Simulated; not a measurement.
**Al2O3 (R-3c): V_Al-V_O, q = +1**

One charge state (+1) of a complex in Al2O3 (R-3c), run in a cell of 80 host atoms with 1 Al and 1 O taken out.

Main program and level: unnamed code; plane-wave PAW DFT, PBEsol; relaxation and single points of a defect supercell at fixed charge in a uniform background.

## (1) Starting point

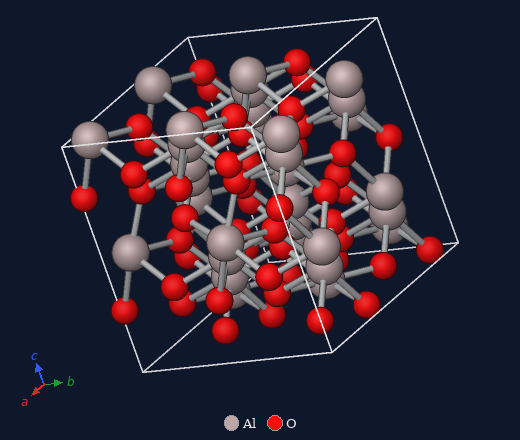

The cell as given, slightly off an axis (aluminium light grey, oxygen red). Some periodic images of atoms are drawn too.

The cell holds 78 atoms: 31 Al and 47 O. Cell: a = 10.280 Å, b = 10.280 Å, c = 10.280 Å, α = 55.3°, β = 55.3°, γ = 55.3°. It derives from Al2O3 (space group R-3c). Nearest the centre at fractional (0.526, 0.352, 0.449): O17 at 2.13 Å, O46 at 2.19 Å, O25 at 2.24 Å, Al51 at 2.24 Å, O19 at 2.24 Å, Al40 at 2.47 Å, Al52 at 2.69 Å, O15 at 2.75 Å. The cell carries charge +1.

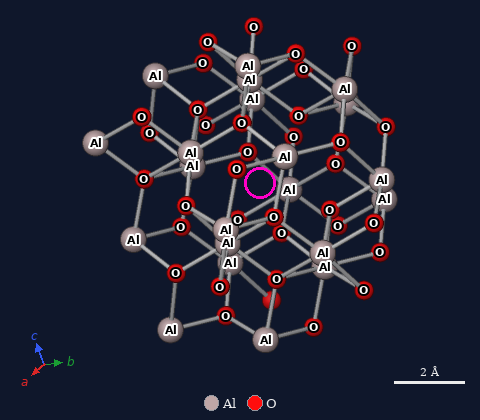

The atoms within 5 Å of the centre. A ring marks the centre wherever it is empty.

The host's dielectric constants go in as inputs: (3.30, 3.30, 3.26) for the electrons alone, (9.72, 9.72, 11.81) with the ions, computed on the host (DFPT, PBEsol).

The cell's shortest repeat is 9.5 Å.

## (2) Relaxation, PBEsol

Each atom starts 0.05 Å or so off its site in a random direction. Forces are taken at one point at (¼, ¼, ¼). The cell holds 1 electron fewer than the neutral one, with a uniform background that keeps it neutral on the whole.

qp1.relax/input.yaml

```yaml
crystal:
  lattice:
    - [4.77386743, 2.75619364, 8.67653806]
    - [-4.77386743, 2.75619364, 8.67653806]
    - [0.0, -5.51238729, 8.67653806]
  atoms:
    - { symbol: Al, position: [0.32396044, 0.32396044, 0.32396044] }
    - { symbol: Al, position: [0.07396044, 0.07396044, 0.07396044] }
    - { symbol: Al, position: [0.17603956, 0.17603956, 0.17603956] }
    - { symbol: O, position: [0.22207012, 0.02792988, 0.375] }
    - { symbol: O, position: [0.47207012, 0.125, 0.27792988] }
    - { symbol: O, position: [0.02792988, 0.375, 0.22207012] }
    - { symbol: O, position: [0.375, 0.22207012, 0.02792988] }
    - { symbol: O, position: [0.125, 0.27792988, 0.47207012] }
    - { symbol: O, position: [0.27792988, 0.47207012, 0.125] }
    - { symbol: Al, position: [0.32396044, 0.32396044, 0.82396044] }
    - { symbol: Al, position: [0.42603956, 0.42603956, 0.92603956] }
    - { symbol: Al, position: [0.07396044, 0.07396044, 0.57396044] }
    - { symbol: Al, position: [0.17603956, 0.17603956, 0.67603956] }
    - { symbol: O, position: [0.22207012, 0.02792988, 0.875] }
    - { symbol: O, position: [0.47207012, 0.125, 0.77792988] }
    - { symbol: O, position: [0.02792988, 0.375, 0.72207012] }
    - { symbol: O, position: [0.375, 0.22207012, 0.52792988] }
    - { symbol: O, position: [0.125, 0.27792988, 0.97207012] }
    - { symbol: O, position: [0.27792988, 0.47207012, 0.625] }
    - { symbol: Al, position: [0.32396044, 0.82396044, 0.32396044] }
    - { symbol: Al, position: [0.42603956, 0.92603956, 0.42603956] }
    - { symbol: Al, position: [0.07396044, 0.57396044, 0.07396044] }
    - { symbol: Al, position: [0.17603956, 0.67603956, 0.17603956] }
    - { symbol: O, position: [0.22207012, 0.52792988, 0.375] }
    - { symbol: O, position: [0.47207012, 0.625, 0.27792988] }
    - { symbol: O, position: [0.02792988, 0.875, 0.22207012] }
    - { symbol: O, position: [0.375, 0.72207012, 0.02792988] }
    - { symbol: O, position: [0.125, 0.77792988, 0.47207012] }
    - { symbol: O, position: [0.27792988, 0.97207012, 0.125] }
    - { symbol: Al, position: [0.32396044, 0.82396044, 0.82396044] }
    - { symbol: Al, position: [0.42603956, 0.92603956, 0.92603956] }
    - { symbol: Al, position: [0.07396044, 0.57396044, 0.57396044] }
    - { symbol: Al, position: [0.17603956, 0.67603956, 0.67603956] }
    - { symbol: O, position: [0.22207012, 0.52792988, 0.875] }
    - { symbol: O, position: [0.47207012, 0.625, 0.77792988] }
    - { symbol: O, position: [0.02792988, 0.875, 0.72207012] }
    - { symbol: O, position: [0.375, 0.72207012, 0.52792988] }
    - { symbol: O, position: [0.125, 0.77792988, 0.97207012] }
    - { symbol: O, position: [0.27792988, 0.97207012, 0.625] }
    - { symbol: Al, position: [0.82396044, 0.32396044, 0.32396044] }
    - { symbol: Al, position: [0.92603956, 0.42603956, 0.42603956] }
    - { symbol: Al, position: [0.57396044, 0.07396044, 0.07396044] }
    - { symbol: Al, position: [0.67603956, 0.17603956, 0.17603956] }
    - { symbol: O, position: [0.72207012, 0.02792988, 0.375] }
    - { symbol: O, position: [0.97207012, 0.125, 0.27792988] }
    - { symbol: O, position: [0.52792988, 0.375, 0.22207012] }
    - { symbol: O, position: [0.875, 0.22207012, 0.02792988] }
    - { symbol: O, position: [0.77792988, 0.47207012, 0.125] }
    - { symbol: Al, position: [0.82396044, 0.32396044, 0.82396044] }
    - { symbol: Al, position: [0.92603956, 0.42603956, 0.92603956] }
    - { symbol: Al, position: [0.57396044, 0.07396044, 0.57396044] }
    - { symbol: Al, position: [0.67603956, 0.17603956, 0.67603956] }
    - { symbol: O, position: [0.72207012, 0.02792988, 0.875] }
    - { symbol: O, position: [0.97207012, 0.125, 0.77792988] }
    - { symbol: O, position: [0.52792988, 0.375, 0.72207012] }
    - { symbol: O, position: [0.875, 0.22207012, 0.52792988] }
    - { symbol: O, position: [0.625, 0.27792988, 0.97207012] }
    - { symbol: O, position: [0.77792988, 0.47207012, 0.625] }
    - { symbol: Al, position: [0.82396044, 0.82396044, 0.32396044] }
    - { symbol: Al, position: [0.92603956, 0.92603956, 0.42603956] }
    - { symbol: Al, position: [0.57396044, 0.57396044, 0.07396044] }
    - { symbol: Al, position: [0.67603956, 0.67603956, 0.17603956] }
    - { symbol: O, position: [0.72207012, 0.52792988, 0.375] }
    - { symbol: O, position: [0.97207012, 0.625, 0.27792988] }
    - { symbol: O, position: [0.52792988, 0.875, 0.22207012] }
    - { symbol: O, position: [0.875, 0.72207012, 0.02792988] }
    - { symbol: O, position: [0.625, 0.77792988, 0.47207012] }
    - { symbol: O, position: [0.77792988, 0.97207012, 0.125] }
    - { symbol: Al, position: [0.82396044, 0.82396044, 0.82396044] }
    - { symbol: Al, position: [0.92603956, 0.92603956, 0.92603956] }
    - { symbol: Al, position: [0.57396044, 0.57396044, 0.57396044] }
    - { symbol: Al, position: [0.67603956, 0.67603956, 0.67603956] }
    - { symbol: O, position: [0.72207012, 0.52792988, 0.875] }
    - { symbol: O, position: [0.97207012, 0.625, 0.77792988] }
    - { symbol: O, position: [0.52792988, 0.875, 0.72207012] }
    - { symbol: O, position: [0.875, 0.72207012, 0.52792988] }
    - { symbol: O, position: [0.625, 0.77792988, 0.97207012] }
    - { symbol: O, position: [0.77792988, 0.97207012, 0.625] }
  host:
    repeats: [2, 2, 2]
    atoms:
      - { symbol: Al, position: [0.64792089, 0.64792089, 0.64792089] }
      - { symbol: Al, position: [0.85207911, 0.85207911, 0.85207911] }
      # ... 8 more atoms of the perfect host
total_charge: 1
basis:
  ecutwfc: 420
  xc_grid: 2
hamiltonian:
  xc: pbesol
kpoints:
  mp_grid: { grid: [1, 1, 1], shift: [0.25, 0.25, 0.25] }
scf:
  occupations: { method: fixed }
  max_iter: 60
output:
  forces: true
  charged_corrections:
    epsilon: [3.3, 3.3, 3.26]
    static_epsilon: [9.72, 9.72, 11.81]
    defect_position: [0.525524, 0.35206, 0.448988]
relax:
  f_tol: 0.02
  max_steps: 80
  random_displacement: { amplitude: 0.05, seed: 652 }
checkpoint:
  write: "../qp1.relax.run"
  compress: false
  write_wavefunctions: true
  write_every: 100000
```

Command:

```
dft run input.yaml --threads 4 --pin off --max-ram 6594MiB --backend cpu --events-out ev --progress --plain --runs-dir out
```

Numbers of over 12 decimals in the logs are rounded to 6 here.

What it wrote:

```text
[... repeated set-up lines and file paths are left out, and long positions are rounded to six places ...]
Engine: dft, aarch64-unknown-linux-gnu
Pseudopotentials: kind: paw
Pseudopotential: Al, paw, valence charge 3, recommended cutoff 420 eV (normal), Al.paw
Pseudopotential: O, paw, valence charge 6, recommended cutoff 420 eV (normal), O.paw
Functional definition: PBEsol
  exchange = pbesol_x
  correlation = pbesol_c
Crystal: 78 atoms, lattice volume = 684.980 Å³
Basis set: ecut = 420 eV, 13367 PW (Γ), exchange–correlation on 144×144×144 points (8 copies of the dense FFT grid, shifted against one another)
Bands: 265, of which v1, the nominal top of the filled ones, is band 187 counted from 1 (186 counted from 0)
Symmetry: 1 space group operations
k-points: 1
Non-local potential: Al, projectors of the file, l = 0: 2, l = 1: 2, l = 2: 1
Non-local potential: O, projectors of the file, l = 0: 2, l = 1: 2, l = 2: 1
PAW form: soft (Blöchl's): semilocal exchange-correlation on the pseudo side does not see the compensation charge
PAW frozen core: Al, regenerated for the run's functional, and the local potential with it (the file was generated under x = pbe(κ = 0.804, μ = 0.219515), c = pbe(β = 0.066725))
PAW frozen core: O, regenerated for the run's functional, and the local potential with it (the file was generated under x = pbe(κ = 0.804, μ = 0.219515), c = pbe(β = 0.066725))
PAW one-centre angular grid: Al, 110 points (default); XC on 64 Gauss nodes
PAW one-centre angular grid: O, 110 points (default); XC on 64 Gauss nodes
Initial density: superposition of atomic densities (neutral atoms scaled as one to the charged cell's electrons: chi_scale 0, normalization atom), corrected by the library's trained network
Initial wavefunctions: pseudopotential atomic-orbital guess
Functional: x = pbesol(κ = 0.804, μ = 0.123457), c = pbesol(β = 0.046)
SCF iter   1: F=—  HF=-42739.611444 eV  |F-HF|=—  |Δ(HF+E_count)|=         —  Δρ=2.77e-2  dr2=7.52e0  ethr=1.77e-3  ⟨swp⟩=6.0  Hψ=1025  notcnv=0  defer=76
preconditioner: auto → Resta (q_TF=auto, 2.467 Å⁻¹)  ε∞=3.6  [insulator: Δε(μ)=0.086 eV  Ē_g=16.998 eV  n_scr=174 (ndim 8)  ℏωp=27.4 eV  f_vac=0.002  ε∞_Penn≈3.6]
SCF iter   2: F=—  HF=-42740.839008 eV  |F-HF|=—  |Δ(HF+E_count)|=    1.23e0  Δρ=5.01e-2  dr2=2.01e1  ethr=1.77e-3  ⟨swp⟩=3.0  Hψ=421  notcnv=0  defer=76  recentre
SCF iter   3: F=—  HF=-42739.020672 eV  |F-HF|=—  |Δ(HF+E_count)|=    1.82e0  Δρ=3.02e-2  dr2=8.31e0  ethr=1.77e-3  ⟨swp⟩=2.0  Hψ=420  notcnv=0  defer=76
SCF iter   4: F=—  HF=-42738.685935 eV  |F-HF|=—  |Δ(HF+E_count)|=   3.35e-1  Δρ=2.53e-2  dr2=5.73e0  ethr=1.77e-3  ⟨swp⟩=2.0  Hψ=202  notcnv=0  defer=75
SCF iter   5: F=—  HF=-42738.482701 eV  |F-HF|=—  |Δ(HF+E_count)|=   2.03e-1  Δρ=2.80e-2  dr2=6.02e0  ethr=1.53e-3  ⟨swp⟩=2.0  Hψ=274  notcnv=0  defer=72
SCF iter   6: F=—  HF=-42738.607776 eV  |F-HF|=—  |Δ(HF+E_count)|=   1.25e-1  Δρ=2.86e-2  dr2=7.24e0  ethr=1.53e-3  ⟨swp⟩=2.0  Hψ=193  notcnv=0  defer=72
SCF iter   7: F=—  HF=-42738.631249 eV  |F-HF|=—  |Δ(HF+E_count)|=   2.35e-2  Δρ=2.68e-2  dr2=6.22e0  ethr=1.53e-3  ⟨swp⟩=2.0  Hψ=193  notcnv=0  defer=72
SCF iter   8: F=—  HF=-42738.487979 eV  |F-HF|=—  |Δ(HF+E_count)|=   1.43e-1  Δρ=1.87e-2  dr2=2.73e0  ethr=1.53e-3  ⟨swp⟩=1.0  Hψ=273  notcnv=0  defer=73
SCF iter   9: F=—  HF=-42738.452746 eV  |F-HF|=—  |Δ(HF+E_count)|=   3.52e-2  Δρ=1.83e-2  dr2=2.35e0  ethr=7.30e-4  ⟨swp⟩=2.0  Hψ=193  notcnv=0  defer=73
SCF iter  10: F=—  HF=-42738.343085 eV  |F-HF|=—  |Δ(HF+E_count)|=   1.10e-1  Δρ=1.69e-2  dr2=2.18e0  ethr=6.30e-4  ⟨swp⟩=2.0  Hψ=193  notcnv=0  defer=73
SCF iter  11: F=—  HF=-42738.304226 eV  |F-HF|=—  |Δ(HF+E_count)|=   3.89e-2  Δρ=1.23e-2  dr2=1.26e0  ethr=5.82e-4  ⟨swp⟩=1.0  Hψ=192  notcnv=0  defer=73
SCF iter  12: F=—  HF=-42738.296541 eV  |F-HF|=—  |Δ(HF+E_count)|=   7.68e-3  Δρ=1.04e-2  dr2=8.05e-1  ethr=3.36e-4  ⟨swp⟩=2.0  Hψ=193  notcnv=0  defer=73
SCF iter  13: F=—  HF=-42738.305572 eV  |F-HF|=—  |Δ(HF+E_count)|=   9.03e-3  Δρ=1.72e-2  dr2=2.23e0  ethr=2.15e-4  ⟨swp⟩=2.0  Hψ=193  notcnv=0  defer=73  recentre
SCF iter  14: F=—  HF=-42738.293425 eV  |F-HF|=—  |Δ(HF+E_count)|=   1.21e-2  Δρ=8.95e-3  dr2=5.62e-1  ethr=2.15e-4  ⟨swp⟩=1.0  Hψ=192  notcnv=0  defer=73
SCF iter  15: F=—  HF=-42738.282931 eV  |F-HF|=—  |Δ(HF+E_count)|=   1.05e-2  Δρ=3.99e-3  dr2=1.17e-1  ethr=1.50e-4  ⟨swp⟩=1.0  Hψ=273  notcnv=0  defer=73
SCF iter  16: F=—  HF=-42738.283920 eV  |F-HF|=—  |Δ(HF+E_count)|=   9.90e-4  Δρ=4.71e-3  dr2=1.59e-1  ethr=3.12e-5  ⟨swp⟩=1.0  Hψ=192  notcnv=0  defer=73
SCF iter  17: F=—  HF=-42738.283746 eV  |F-HF|=—  |Δ(HF+E_count)|=   1.74e-4  Δρ=4.60e-3  dr2=1.54e-1  ethr=3.12e-5  ⟨swp⟩=1.0  Hψ=192  notcnv=0  defer=73
SCF iter  18: F=—  HF=-42738.282029 eV  |F-HF|=—  |Δ(HF+E_count)|=   1.72e-3  Δρ=2.27e-3  dr2=3.87e-2  ethr=3.12e-5  ⟨swp⟩=1.0  Hψ=192  notcnv=0  defer=73
SCF iter  19: F=—  HF=-42738.281375 eV  |F-HF|=—  |Δ(HF+E_count)|=   6.54e-4  Δρ=7.12e-4  dr2=4.02e-3  ethr=1.04e-5  ⟨swp⟩=1.0  Hψ=192  notcnv=0  defer=73
SCF iter  20: F=—  HF=-42738.281778 eV  |F-HF|=—  |Δ(HF+E_count)|=   4.03e-4  Δρ=3.06e-4  dr2=6.13e-4  ethr=1.08e-6  ⟨swp⟩=1.0  Hψ=192  notcnv=0  defer=73
SCF iter  21: F=—  HF=-42738.281774 eV  |F-HF|=—  |Δ(HF+E_count)|=   3.48e-6  Δρ=3.14e-4  dr2=6.65e-4  ethr=1.64e-7  ⟨swp⟩=1.0  Hψ=192  notcnv=0  defer=73
SCF iter  22: F=—  HF=-42738.281766 eV  |F-HF|=—  |Δ(HF+E_count)|=   8.73e-6  Δρ=4.21e-5  dr2=1.21e-5  ethr=1.64e-7  ⟨swp⟩=1.0  Hψ=192  notcnv=0  defer=73
SCF iter  23: F=—  HF=-42738.281765 eV  |F-HF|=—  |Δ(HF+E_count)|=   2.62e-7  Δρ=5.36e-5  dr2=2.41e-5  ethr=2.67e-9  ⟨swp⟩=3.0  Hψ=601  notcnv=0
SCF iter  24: F=—  HF=-42738.281766 eV  |F-HF|=—  |Δ(HF+E_count)|=   7.84e-7  Δρ=9.43e-5  dr2=7.62e-5  ethr=3.24e-9  ⟨swp⟩=1.0  Hψ=192  notcnv=0  defer=73  recentre
SCF iter  25: F=-42738.281764 eV  HF=-42738.281765 eV  |F-HF|=1.63e-6  |Δ(HF+E_count)|=   9.60e-7  Δρ=1.54e-5  dr2=1.96e-6  ethr=2.67e-9  ⟨swp⟩=2.0  Hψ=603  notcnv=0
SCF 1 converged in 25 iterations: F = -42738.281764 eV  dr2 = 1.96e-6
  greatest PAW one-centre occupation: 0.864 electrons in one spin orbital (limit 2), on the O atom at site 24 (counted from 0), in its partial waves of l = 0
relax step   1: F+E_penalty+E_count = -42738.28176369 eV  Δ(F+E_penalty+E_count) = +0.000e0 eV  max|allowed force component| = 3.773e0 eV/Å  Δτ_max = 0.0000 Å  (25 SCF iters, dr2 threshold 1.00e-5 eV, accepted)
[...]
relax step   2: F+E_penalty+E_count = -42741.09127300 eV  Δ(F+E_penalty+E_count) = -2.810e0 eV  max|allowed force component| = 2.251e0 eV/Å  Δτ_max = 0.1540 Å  (19 SCF iters, dr2 threshold 1.00e-4 eV, accepted)
relax step   3: F+E_penalty+E_count = -42742.59043144 eV  Δ(F+E_penalty+E_count) = -1.499e0 eV  max|allowed force component| = 2.501e-1 eV/Å  Δτ_max = 0.1513 Å  (17 SCF iters, dr2 threshold 1.00e-4 eV, accepted)
relax step   4: F+E_penalty+E_count = -42742.63046844 eV  Δ(F+E_penalty+E_count) = -4.004e-2 eV  max|allowed force component| = 1.198e-1 eV/Å  Δτ_max = 0.0366 Å  (15 SCF iters, dr2 threshold 3.91e-6 eV, accepted)
relax step   5: F+E_penalty+E_count = -42742.63564732 eV  Δ(F+E_penalty+E_count) = -5.179e-3 eV  max|allowed force component| = 2.909e-2 eV/Å  Δτ_max = 0.0104 Å  (14 SCF iters, dr2 threshold 8.97e-7 eV, accepted)
relax step   6: F+E_penalty+E_count = -42742.63613060 eV  Δ(F+E_penalty+E_count) = -4.833e-4 eV  max|allowed force component| = 2.187e-2 eV/Å  Δτ_max = 0.0046 Å  (12 SCF iters, accepted)
[...]
relax step   7: F+E_penalty+E_count = -42742.63622037 eV  Δ(F+E_penalty+E_count) = -8.977e-5 eV  max|allowed force component| = 9.120e-3 eV/Å  Δτ_max = 0.0020 Å  (13 SCF iters, accepted)
NSCF: frozen V_eff on 1 k-points
the band table was solved once a step of the walk had ended and its energy, with any forces and stress, was formed, with the checks that follow a solve (1403 applications of the Hamiltonian). They found nothing against the state; [...]
SCF converged after 13 iterations
Free energy (F): -42742.636220 eV
Harris-Foulkes:  -42742.636220 eV  (|F-HF|=3.65e-9)
Internal energy: -42742.636220 eV  (E = F + TS)
E sigma→0 (E₀):  -42742.636220 eV
Fermi energy:    7.285441 eV
--- Per-component energies (eV) ---
  E_band       = 303.015301
  E_kinetic    = 9192.516263
  E_local      = -16297.616234  (includes V_loc(G=0)·N_el)
  E_nonlocal   = 2555.892754
  E_hartree    = 6033.388404
  E_xc         = -4715.850842
  E_vxc        = -5393.399011  (∫ρ·V_xc dr)
  E_paw        = -21284.040014  (= ΣΔE_a)
  E_vpaw       = -1821.273352  (= ΣTr[D̂ρ^β])
  E_aug_tail   = 0.118220  (compensation charges beyond the density's cutoff)
  E_ewald      = -18229.296612
  E_core_change = 2.251842  (= ΣΔE_core)
  E_smearing   = -0.000000  (= −TS)
  E_closure    = -0.000000  (closes the sum)
  E_deformation_potential = 18.072447  (in the stress; not in F)
  Σ components = -42742.636220   (vs F -42742.636220, Δ=0.00e0)
--- Forces (eV/Å), atoms counted from 1 ---
  atom   1  Al     0.00022934     0.00179926     0.00103694
  atom   2  Al     0.00133901    -0.00169068     0.00079808
  [... 12 atoms left out ...]
  atom  15  O      0.00063746    -0.00294198    -0.00081400
  [... 1 atom left out ...]
  atom  17  O     -0.00092053    -0.00173869    -0.00160875
  [... 1 atom left out ...]
  atom  19  O     -0.00375511    -0.00332020     0.00346111
  [... 4 atoms left out ...]
  atom  24  O      0.00179513     0.00047968    -0.00006499
  atom  25  O     -0.00078307    -0.00107138    -0.00085438
  [... 14 atoms left out ...]
  atom  40  Al    -0.00011567    -0.00258790     0.00088439
  [... 5 atoms left out ...]
  atom  46  O      0.00072318    -0.00310765    -0.00051752
  [... 1 atom left out ...]
  atom  48  O     -0.00158704    -0.00031122     0.00056893
  [... 2 atoms left out ...]
  atom  51  Al     0.00000978    -0.00035967    -0.00017748
  atom  52  Al     0.00068218     0.00174767     0.00013424
  [... 26 atoms left out ...]
  max |Σ_I F_I| component: 1.33e-5 eV/Å
--- Charged-cell corrections in eV (Makov–Payne, q = +1.000 e, ε = [9.720, 9.720, 11.810]) ---
  F (periodic)     = -42742.636220  (uncorrected; the corrections below are reported, never added to it)
  E_corr1          = +0.227441  (monopole, q²α_M/2ε̄L, of the cell on which ε is isotropic)
  F Makov-Payne    = -42742.408779  (F + E_corr1; no measured alignment; for a localised charge, not one spread in a band: unchecked)
  no potential alignment in this run, which stands beside a crystal: run the host's input off dft write-host-input, and read the two finished runs by dft place-levels (neither reads a slab, a wire or a sheet, whose cell leaves a vacuum)
--- Band table (eV) ---
  k-point 0: bands = ["-11.9153", "-11.3994", "-11.1055", "-10.9587", [... 257 left out ...] "20.0342", "20.1218", "20.1490", "20.1879"]
--- Relaxed structure (7 steps of the walk, 7 accepted, 0 SCFs on fresh bases) ---
  F+E_penalty+E_count = -42742.63622037 eV   max|allowed force component| = 9.120e-3 eV/Å
  atoms:
    - { symbol: Al, position: [0.329220, 0.329386, 0.329559] }
    - { symbol: Al, position: [0.073049, 0.075751, 0.072370] }
    [... 12 atoms left out ...]
    - { symbol: O, position: [0.476237, 0.130840, 0.764746] }
    [... 1 atom left out ...]
    - { symbol: O, position: [0.372982, 0.208371, 0.532001] }
    [... 1 atom left out ...]
    - { symbol: O, position: [0.259557, 0.479017, 0.638539] }
    [... 4 atoms left out ...]
    - { symbol: O, position: [0.205069, 0.532193, 0.371294] }
    - { symbol: O, position: [0.474971, 0.642162, 0.260226] }
    [... 14 atoms left out ...]
    - { symbol: Al, position: [0.849858, 0.333167, 0.303753] }
    [... 5 atoms left out ...]
    - { symbol: O, position: [0.531064, 0.371102, 0.212449] }
    [... 1 atom left out ...]
    - { symbol: O, position: [0.778742, 0.469405, 0.126125] }
    [... 2 atoms left out ...]
    - { symbol: Al, position: [0.560824, 0.062807, 0.581647] }
    - { symbol: Al, position: [0.679211, 0.167250, 0.693298] }
    [... 26 atoms left out ...]
```

Elapsed: 76 s, on 4 threads of Arm Neoverse V2, shared host; peak memory 1.3 GiB; 4.7 min of CPU time.

(Continued in part 2 of 2.)

[Logs are printed without paths, hosts, clocks, repeated set-up lines and the standing remarks that a program may print on its own settings, such as how far it seeks lower states.]

[Hosts, paths, dates, database ids (printed as entryN), source tags and the programs' standing remarks are cut or masked in the printed files.]

[A defect's name tells the site on which it was built; relaxed atoms can leave that site.]

[For some hosts the program warned that the k-mesh of the response run may be too coarse for force constants and the static dielectric constant; such warnings are not shown here.]
